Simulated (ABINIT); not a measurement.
# GaAs (F-43m): G0W0 in ABINIT against the wavefunction cutoff in GW

How does the gap of GaAs (F-43m) converge in the wavefunction cutoff in GW?

Program: ABINIT 10.8.3. Level of theory: PBE and many-body steps on it, plane waves. Results are calculated unless marked as measured.

## (1) The starting structure

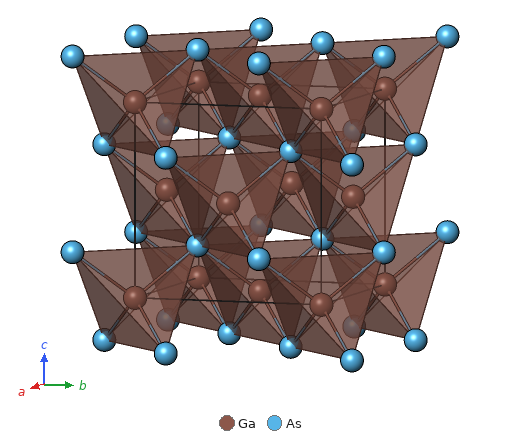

The cell as given, slightly off an axis (gallium brown, arsenic blue). This picture shows the conventional cell, with its axes. Some periodic images of atoms are drawn too.

The cell and positions come from the Crystallography Open Database and are kept as given unless a step says otherwise.

## (2) Screening, 4×4×4 mesh, 87 bands, screening to 163.3 eV

This step: ABINIT 10.8.3; RPA screening on PBE, plane waves, norm-conserving pseudopotentials.

The RPA dielectric matrix is built and inverted for each q.

run.abi reads:

```
acell 3*1.0 Angstrom
rprim 
  0.000000000000 2.826850000000 2.826850000000
  2.826850000000 0.000000000000 2.826850000000
  2.826850000000 2.826850000000 -0.000000000000
ntypat 2
znucl 31 33
natom 2
typat 1 2
xred 
  0.000000000000 0.000000000000 0.000000000000
  0.250000000000 0.250000000000 0.250000000000
pp_dirpath "pseudos"
pseudos "Ga.upf, As.upf"
ecut 38
ngkpt 4 4 4
nshiftk 1
shiftk 0 0 0
kptopt 1
chksymbreak 0
istwfk *1
occopt 1
irdwfk 1
optdriver 3
nband 87
ecuteps 6
inclvkb 2
awtr 1
symchi 1
ecutwfn 11.4
indata_prefix "in"
outdata_prefix "out"
tmpdata_prefix "tmp"
```

Command:

```
$ OMP_NUM_THREADS=1 mpirun -n 8 abinit run.abi > log
```

The program printed:

```text
.Version 10.8.3 of ABINIT. v10.8.2 released Aug 2026.

 Symmetries : space group F-4 3 m (#216); Bravais cF (face-center cubic)
[... echo of the input left out ...]
== DATASET  1 ==================================================================
-   mpi_nproc: 8, omp_nthreads: 1 (-1 if OMP is not activated)

--- !DatasetInfo
iteration_state: {dtset: 1, }
dimensions: {natom: 2, nkpt: 8, mband: 87, nsppol: 1, nspinor: 1, nspden: 1, mpw: 568, }
cutoff_energies: {ecut:  11.4, pawecutdg:  -1.0, }
electrons: {nelect:   2.80000000E+01, charge:   0.00000000E+00, occopt:   1.00000000E+00, tsmear:   1.00000000E-02, }

 SCREENING: Calculation of the susceptibility and dielectric matrices

 Based on a program developped by R.W. Godby, V. Olevano, G. Onida, and L. Reining.
 Incorporated in ABINIT by V. Olevano, G.-M. Rignanese, and M. Torrent.
.Using double precision arithmetic ; gwpc =  8

[... cell and pseudopotentials left out ...]
--------------------------------------------------------------------------------

 ==== K-mesh for the wavefunctions ====
 Number of points in the irreducible wedge :     8
[... list of points left out ...]
 Together with 24 symmetry operations and time-reversal symmetry
 yields    64 points in the full Brillouin Zone.

 ==== Q-mesh for the screening function ====
 Number of points in the irreducible wedge :     8
[... list of points left out ...]
 Together with 24 symmetry operations and time-reversal symmetry
 yields    64 points in the full Brillouin Zone.

 setmesh: FFT mesh size selected  =    20x   20x   20
          total number of points  =         8000

 vcoul_init : cutoff-mode = AUXILIARY_FUNCTION
 q-points for optical limit:   1
     1)      0.000010    0.000020    0.000030

- screening: taking advantage of time-reversal symmetry
- Maximum band index for partially occupied states nbvw = 14
- Remaining bands to be divided among processors   nbcw = 73
- Number of bands treated by each node ~9

 Number of electrons calculated from density =   25.0394; Expected =   28.0000
 average of density, n =  0.082128
 r_s =    1.4272
 omega_plasma =   27.6440 [eV]

 calculating chi0 at frequencies [eV] :
  1    0.000000E+00    0.000000E+00
  2    0.000000E+00    2.764396E+01

--------------------------------------------------------------------------------
  q-point number  1        q = ( 0.000000, 0.000000, 0.000000) [r.l.u.]
--------------------------------------------------------------------------------
[... chi0 elements left out ...]
 For q-point:  0.000010 0.000020 0.000030
  dielectric constant = 138.9052
  dielectric constant without local fields = 147.8324

  Average fulfillment of the sum rule on Im[epsilon] for q-point    1 :     54.91  [%]
[... wings left out ...]
  q-point number  2        q = ( 0.250000, 0.000000, 0.000000) [r.l.u.]
--------------------------------------------------------------------------------
[... chi0 elements left out ...]
  Average fulfillment of the sum rule on Im[epsilon] for q-point    2 :    142.30  [%]

 [... 6 further q-points ...]
```

Wall time 8.5 s (8 MPI ranks of Intel Xeon Platinum 8259CL at 2.50GHz (Skylake/Cascade Lake), shared host); peak memory 0.73 GiB; 66 s of CPU time.

Numbers from this step:

| Item | Value |
| --- | --- |
| ε∞ with local fields, on this mesh, along the program's q direction | 138.9 |
| the same without local fields | 147.8 |
| plasma frequency | 27.64 eV |
| plane waves in the screening matrix | 181 |

Local fields lower ε∞ by 6 %. The value itself is an artefact of the mesh, where one narrow direct gap carries too much weight.

## (3) 11.4 Ha

This step: G0W0 on PBE, plane waves, norm-conserving pseudopotentials.

run.abi, as its differences from that of step 2:

```diff
@@ -23,8 +23,15 @@
 irdwfk 1
-optdriver 3
+optdriver 4
 nband 87
+gwcalctyp 0
+ecutsigx 11.4
+symsigma 1
+nkptgw 1
+kptgw 
+  0.0000000000 0.0000000000 0.0000000000
+bdgw 
+  12 18
 ecuteps 6
-inclvkb 2
-awtr 1
-symchi 1
+irdscr 1
+ppmodel 1
 ecutwfn 11.4
```

The program printed:

```text
.Version 10.8.3 of ABINIT. v10.8.2 released Aug 2026.

 Symmetries : space group F-4 3 m (#216); Bravais cF (face-center cubic)
[... echo of the input left out ...]
== DATASET  1 ==================================================================
-   mpi_nproc: 8, omp_nthreads: 1 (-1 if OMP is not activated)

--- !DatasetInfo
iteration_state: {dtset: 1, }
dimensions: {natom: 2, nkpt: 8, mband: 87, nsppol: 1, nspinor: 1, nspden: 1, mpw: 568, }
cutoff_energies: {ecut:  11.4, pawecutdg:  -1.0, }
electrons: {nelect:   2.80000000E+01, charge:   0.00000000E+00, occopt:   1.00000000E+00, tsmear:   1.00000000E-02, }

 SIGMA: Calculation of the GW corrections

 Based on a program developped by R.W. Godby, V. Olevano, G. Onida, and L. Reining.
 Incorporated in ABINIT by V. Olevano, G.-M. Rignanese, and M. Torrent.
.Using double precision arithmetic ; gwpc =  8

[... cell and pseudopotentials left out ...]
--------------------------------------------------------------------------------

 ==== K-mesh for the wavefunctions ====
 Number of points in the irreducible wedge :     8
[... list of points left out ...]
 Together with 24 symmetry operations and time-reversal symmetry
 yields    64 points in the full Brillouin Zone.

 ==== Q-mesh for screening function ====
 Number of points in the irreducible wedge :     8
[... list of points left out ...]
 Together with 24 symmetry operations and time-reversal symmetry
 yields    64 points in the full Brillouin Zone.

 vcoul_init : cutoff-mode = AUXILIARY_FUNCTION
 q-points for optical limit:   1
     1)      0.000010    0.000020    0.000030
 setmesh: FFT mesh size selected  =    24x   24x   24
          total number of points  =        13824

 Number of electrons calculated from density =   25.0394; Expected =   28.0000
 average of density, n =  0.082128
 r_s =    1.4272
 omega_plasma =   27.6440 [eV]

 === KS Band Gaps ===
  >>>> For spin  1
   Minimum direct gap =   0.5137 [eV], located at k-point      :   0.0000  0.0000  0.0000
   Fundamental gap    =   0.5137 [eV], Top of valence bands at :   0.0000  0.0000  0.0000
                                       Bottom of conduction at :   0.0000  0.0000  0.0000
 SIGMA fundamental parameters:
 PLASMON POLE MODEL  1
 number of plane-waves for SigmaX                  537
 number of plane-waves for SigmaC and W            181
 number of plane-waves for wavefunctions           537
 number of bands                                    87
 number of independent spin polarizations            1
 number of spinorial components                      1
 number of k-points in IBZ                           8
 number of q-points in IBZ                           8
 number of symmetry operations                      24
 number of k-points in BZ                           64
 number of q-points in BZ                           64
 number of frequencies for dSigma/dE                 9
 frequency step for dSigma/dE [eV]                0.25
 number of omega for Sigma on real axis              0
 max omega for Sigma on real axis  [eV]           0.00
 zcut for avoiding poles [eV]                     0.10

 EPSILON^-1 parameters (SCR file):
 dimension of the eps^-1 matrix on file            181
 dimension of the eps^-1 matrix used               181
 number of plane-waves for wavefunctions           537
 number of bands                                    87
 number of q-points in IBZ                           8
 number of frequencies                               2
 number of real frequencies                          1
 number of imag frequencies                          1

 matrix elements of self-energy operator (all in [eV])

 Perturbative Calculation

--- !SelfEnergy_ee
iteration_state: {dtset: 1, }
kpoint     : [   0.000,    0.000,    0.000, ]
spin       : 1
KS_gap     :    0.514
QP_gap     :    1.282
Delta_QP_KS:    0.768
data: !SigmaeeData |
     Band     E0 <VxcDFT>   SigX SigC(E0)      Z dSigC/dE  Sig(E)    E-E0       E
       12   4.024 -13.335 -15.406   1.503   0.801  -0.248 -13.791  -0.456   3.568
       13   4.024 -13.335 -15.406   1.503   0.801  -0.248 -13.791  -0.456   3.568
       14   4.024 -13.335 -15.406   1.503   0.801  -0.248 -13.791  -0.456   3.568
       15   4.538 -14.608 -10.523  -3.696   0.802  -0.247 -14.296   0.312   4.850
       16   7.763 -10.768  -6.650  -4.021   0.809  -0.237 -10.690   0.078   7.841
       17   7.763 -10.768  -6.650  -4.021   0.809  -0.237 -10.690   0.078   7.841
       18   7.763 -10.768  -6.650  -4.021   0.809  -0.237 -10.690   0.078   7.841

== END DATASET(S) ==============================================================
================================================================================

 -outvars: echo values of variables after computation  --------
           etotal      0.0000000000E+00
            nband          87
             nkpt           8
          spgroup         216
 [... the other variables as echoed above ...]

 Calculation completed.
```

Run time: 4.5 s. Hardware: 8 MPI ranks; peak memory 0.51 GiB; 34 s of CPU time.

Numbers from this step:

```
G0W0 gap on the points computed              : 1.282 eV
starting gap on the mesh                     : 0.5137 eV
k of the valence top                         : 0, 0, 0
k of the conduction bottom                   : 0, 0, 0
Z at the valence top                         : 0.801
Z at the conduction bottom                   : 0.802
least direct G0W0 gap on the computed points : 1.282 eV
```

## (4) Screening, 4×4×4 mesh, 87 bands, screening to 163.3 eV

This step: RPA screening on PBE, plane waves, norm-conserving pseudopotentials.

run.abi, as its differences from that of step 3:

```diff
@@ -23,16 +23,9 @@
 irdwfk 1
-optdriver 4
+optdriver 3
 nband 87
-gwcalctyp 0
-ecutsigx 11.4
-symsigma 1
-nkptgw 1
-kptgw 
-  0.0000000000 0.0000000000 0.0000000000
-bdgw 
-  12 18
 ecuteps 6
-irdscr 1
-ppmodel 1
-ecutwfn 11.4
+inclvkb 2
+awtr 1
+symchi 1
+ecutwfn 19
 indata_prefix "in"
```

The program printed:

```text
.Version 10.8.3 of ABINIT. v10.8.2 released Aug 2026.

 Symmetries : space group F-4 3 m (#216); Bravais cF (face-center cubic)
[... echo of the input left out ...]
== DATASET  1 ==================================================================
-   mpi_nproc: 8, omp_nthreads: 1 (-1 if OMP is not activated)

--- !DatasetInfo
iteration_state: {dtset: 1, }
dimensions: {natom: 2, nkpt: 8, mband: 87, nsppol: 1, nspinor: 1, nspden: 1, mpw: 1243, }
cutoff_energies: {ecut:  19.0, pawecutdg:  -1.0, }
electrons: {nelect:   2.80000000E+01, charge:   0.00000000E+00, occopt:   1.00000000E+00, tsmear:   1.00000000E-02, }

 SCREENING: Calculation of the susceptibility and dielectric matrices

 Based on a program developped by R.W. Godby, V. Olevano, G. Onida, and L. Reining.
 Incorporated in ABINIT by V. Olevano, G.-M. Rignanese, and M. Torrent.
.Using double precision arithmetic ; gwpc =  8

[... cell and pseudopotentials left out ...]
--------------------------------------------------------------------------------

 ==== K-mesh for the wavefunctions ====
 Number of points in the irreducible wedge :     8
[... list of points left out ...]
 Together with 24 symmetry operations and time-reversal symmetry
 yields    64 points in the full Brillouin Zone.

 ==== Q-mesh for the screening function ====
 Number of points in the irreducible wedge :     8
[... list of points left out ...]
 Together with 24 symmetry operations and time-reversal symmetry
 yields    64 points in the full Brillouin Zone.

 setmesh: FFT mesh size selected  =    24x   24x   24
          total number of points  =        13824

 vcoul_init : cutoff-mode = AUXILIARY_FUNCTION
 q-points for optical limit:   1
     1)      0.000010    0.000020    0.000030

- screening: taking advantage of time-reversal symmetry
- Maximum band index for partially occupied states nbvw = 14
- Remaining bands to be divided among processors   nbcw = 73
- Number of bands treated by each node ~9

 Number of electrons calculated from density =   27.6962; Expected =   28.0000
 average of density, n =  0.090842
 r_s =    1.3800
 omega_plasma =   29.0735 [eV]

 calculating chi0 at frequencies [eV] :
  1    0.000000E+00    0.000000E+00
  2    0.000000E+00    2.907355E+01

--------------------------------------------------------------------------------
  q-point number  1        q = ( 0.000000, 0.000000, 0.000000) [r.l.u.]
--------------------------------------------------------------------------------
[... chi0 elements left out ...]
 For q-point:  0.000010 0.000020 0.000030
  dielectric constant = 139.2189
  dielectric constant without local fields = 148.1590

  Average fulfillment of the sum rule on Im[epsilon] for q-point    1 :     48.87  [%]
[... wings left out ...]
  q-point number  2        q = ( 0.250000, 0.000000, 0.000000) [r.l.u.]
--------------------------------------------------------------------------------
[... chi0 elements left out ...]
  Average fulfillment of the sum rule on Im[epsilon] for q-point    2 :     63.32  [%]

 [... 6 further q-points ...]
```

Run time: 16 s. Hardware: 8 MPI ranks; peak memory 0.91 GiB; 2.1 min of CPU time.

Numbers from this step:

```yaml
eps_infinity_with_local_fields_on_this_mesh_along_the_program_s_q_direction: 139.2
the_same_without_local_fields: 148.2
plasma_frequency: 29.07 eV
plane_waves_in_the_screening_matrix: 181
```

## (5) 19 Ha

The self-energy is evaluated for the states that the input lists, and the levels follow from it, in one-shot runs by the linearised quasiparticle equation.

This step: G0W0 on PBE, plane waves, norm-conserving pseudopotentials.

run.abi, as its differences from that of step 4:

```diff
@@ -23,8 +23,15 @@
 irdwfk 1
-optdriver 3
+optdriver 4
 nband 87
+gwcalctyp 0
+ecutsigx 19
+symsigma 1
+nkptgw 1
+kptgw 
+  0.0000000000 0.0000000000 0.0000000000
+bdgw 
+  12 18
 ecuteps 6
-inclvkb 2
-awtr 1
-symchi 1
+irdscr 1
+ppmodel 1
 ecutwfn 19
```

The program printed:

```text
.Version 10.8.3 of ABINIT. v10.8.2 released Aug 2026.

 Symmetries : space group F-4 3 m (#216); Bravais cF (face-center cubic)
[... echo of the input left out ...]
== DATASET  1 ==================================================================
-   mpi_nproc: 8, omp_nthreads: 1 (-1 if OMP is not activated)

--- !DatasetInfo
iteration_state: {dtset: 1, }
dimensions: {natom: 2, nkpt: 8, mband: 87, nsppol: 1, nspinor: 1, nspden: 1, mpw: 1243, }
cutoff_energies: {ecut:  19.0, pawecutdg:  -1.0, }
electrons: {nelect:   2.80000000E+01, charge:   0.00000000E+00, occopt:   1.00000000E+00, tsmear:   1.00000000E-02, }

 SIGMA: Calculation of the GW corrections

 Based on a program developped by R.W. Godby, V. Olevano, G. Onida, and L. Reining.
 Incorporated in ABINIT by V. Olevano, G.-M. Rignanese, and M. Torrent.
.Using double precision arithmetic ; gwpc =  8

[... cell and pseudopotentials left out ...]
--------------------------------------------------------------------------------

 ==== K-mesh for the wavefunctions ====
 Number of points in the irreducible wedge :     8
[... list of points left out ...]
 Together with 24 symmetry operations and time-reversal symmetry
 yields    64 points in the full Brillouin Zone.

 ==== Q-mesh for screening function ====
 Number of points in the irreducible wedge :     8
[... list of points left out ...]
 Together with 24 symmetry operations and time-reversal symmetry
 yields    64 points in the full Brillouin Zone.

 vcoul_init : cutoff-mode = AUXILIARY_FUNCTION
 q-points for optical limit:   1
     1)      0.000010    0.000020    0.000030
 setmesh: FFT mesh size selected  =    30x   30x   30
          total number of points  =        27000

 Number of electrons calculated from density =   27.6962; Expected =   28.0000
[...]
number of q-points in BZ                           64
 number of frequencies for dSigma/dE                 9
 frequency step for dSigma/dE [eV]                0.25
 number of omega for Sigma on real axis              0
 max omega for Sigma on real axis  [eV]           0.00
 zcut for avoiding poles [eV]                     0.10

 EPSILON^-1 parameters (SCR file):
 dimension of the eps^-1 matrix on file            181
 dimension of the eps^-1 matrix used               181
 number of plane-waves for wavefunctions          1243
 number of bands                                    87
 number of q-points in IBZ                           8
 number of frequencies                               2
 number of real frequencies                          1
 number of imag frequencies                          1

 matrix elements of self-energy operator (all in [eV])

 Perturbative Calculation

--- !SelfEnergy_ee
iteration_state: {dtset: 1, }
kpoint     : [   0.000,    0.000,    0.000, ]
spin       : 1
KS_gap     :    0.514
QP_gap     :    1.114
Delta_QP_KS:    0.601
data: !SigmaeeData |
     Band     E0 <VxcDFT>   SigX SigC(E0)      Z dSigC/dE  Sig(E)    E-E0       E
       12   4.024 -13.353 -15.698   1.498   0.796  -0.256 -14.027  -0.674   3.349
       13   4.024 -13.353 -15.698   1.498   0.796  -0.256 -14.027  -0.674   3.349
       14   4.024 -13.353 -15.698   1.498   0.796  -0.256 -14.027  -0.674   3.349
       15   4.538 -13.990 -10.360  -3.722   0.797  -0.254 -14.064  -0.074   4.464
       16   7.763 -10.799  -6.775  -4.060   0.799  -0.252 -10.828  -0.028   7.734
       17   7.763 -10.799  -6.775  -4.060   0.799  -0.252 -10.828  -0.028   7.734
       18   7.763 -10.799  -6.775  -4.060   0.799  -0.252 -10.828  -0.028   7.734

== END DATASET(S) ==============================================================
================================================================================

 -outvars: echo values of variables after computation  --------
           etotal      0.0000000000E+00
            nband          87
             nkpt           8
          spgroup         216
 [... the other variables as echoed above ...]

 Calculation completed.
```

The job ended after 4.4 s (8 MPI ranks; peak memory 0.77 GiB; 34 s of CPU time).

Numbers from this step:

```yaml
g0w0_gap_on_the_points_computed: 1.115 eV
starting_gap_on_the_mesh: 0.5137 eV
k_of_the_valence_top: 0, 0, 0
k_of_the_conduction_bottom: 0, 0, 0
z_at_the_valence_top: 0.796
z_at_the_conduction_bottom: 0.797
least_direct_g0w0_gap_on_the_computed_points: 1.115 eV
```

The gap on the mesh goes from 0.51 eV to 1.12 eV, a correction of +0.60 eV.

[end of part 1 of 2]

[Paths, hosts, dates, memory and timing lines, banners, echoed tables and standing remarks are left out of the program output.]

[Logs are printed without paths, hosts, clocks, repeated set-up lines and the standing remarks that a program may print on its own settings, such as how far it seeks lower states.]

[Runs of the session that timed out or met a known fault of the program may be left out.]

[Hosts, paths, dates, database ids (printed as entryN), source tags and the programs' standing remarks are cut or masked in the printed files.]

[G0W0 gaps are taken among the corrected bands and points alone; a level outside them can change the order at an edge.]

[Where the unnamed code stands beside ABINIT at settings called matched, ABINIT's density can come from a denser mesh and the files from another edition; pairs whose starting gaps differed by over 0.03 eV were left out, so agreement reads better than it is.]
